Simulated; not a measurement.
# Li interstitial in Li₉S₃N: how the atoms around it move

A Li interstitial in Li₉S₃N, a crystal with space group Pm3̄m: charge state +1, in a supercell of 105 atoms. The atoms were relaxed with PBEsol.

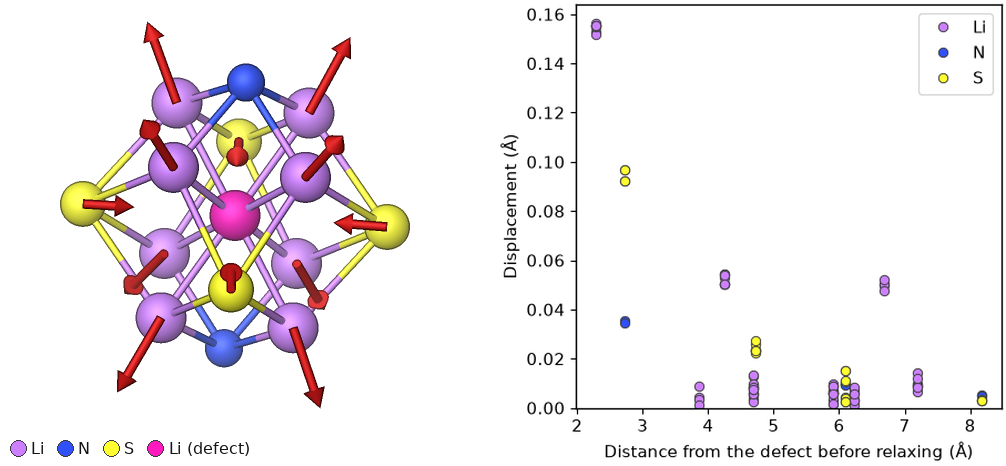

Left: the surroundings of the defect before relaxing, with arrows 10 times as long as the displacements. Right: how far each other atom moves.

The nearest neighbours of the Li atom are eight Li. Their distance from it grows from 2.28 to 2.43 Å on average. The largest displacement of another atom is 0.16 Å; beyond 5.5 Å, half the shortest distance between a defect and its periodic image, no atom moves by more than 0.06 Å.

Cost of the run (relaxation of atoms, PBEsol, Li73S24N8, 105 atoms, charge +1, k-mesh 1×1×1, cutoff 420 eV): 88 s of wall time on 4 threads of Arm Neoverse V1, shared host.
